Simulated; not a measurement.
# Electron–phonon coupling along the phonon dispersion of Y

Y, hexagonal, space group P6₃/mmc (No. 194), with a = 3.658 Å and c = 5.668 Å. Computed with PBE: phonons by linear response on 6 × 6 × 3 wavevectors and couplings interpolated to a 36 × 36 × 20 mesh, at the computed lattice constants. The area of each dot shows the half width of that phonon.

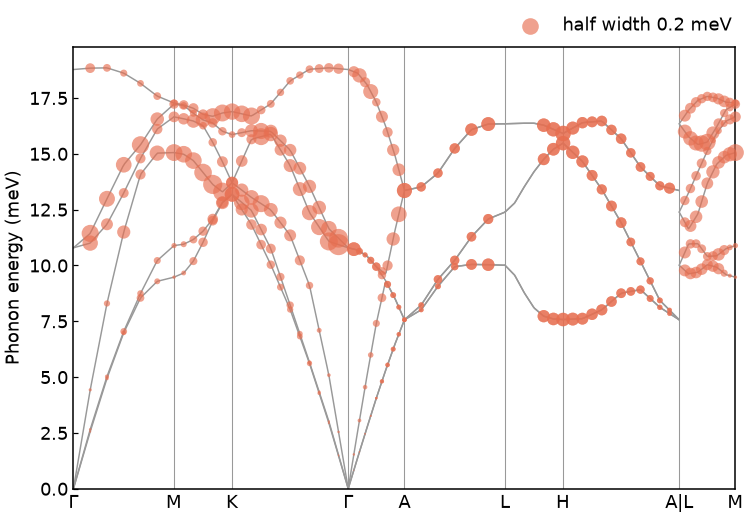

Phonons decay into electron–hole pairs, which gives them a width. The largest half width on these lines is 0.32 meV, for a phonon of 10.9 meV between Γ and K, about 8 % of the way from Γ. Dots stand at the 62 wavevectors for which widths are at hand; bare stretches of the lines say nothing on damping. Summed over the whole zone the coupling constant is λ = 0.57.

Cost of the run (DFPT phonons and electron-phonon coupling, PBE, Y, 2 atoms, k-mesh 18×18×9, cutoff 420 eV, q-mesh 6×6×3, dense mesh 36×36×20): 4.4 min of wall time on 1 × NVIDIA GB200 (shared by up to 2 runs) with 16 threads of Arm Neoverse V2, shared host.
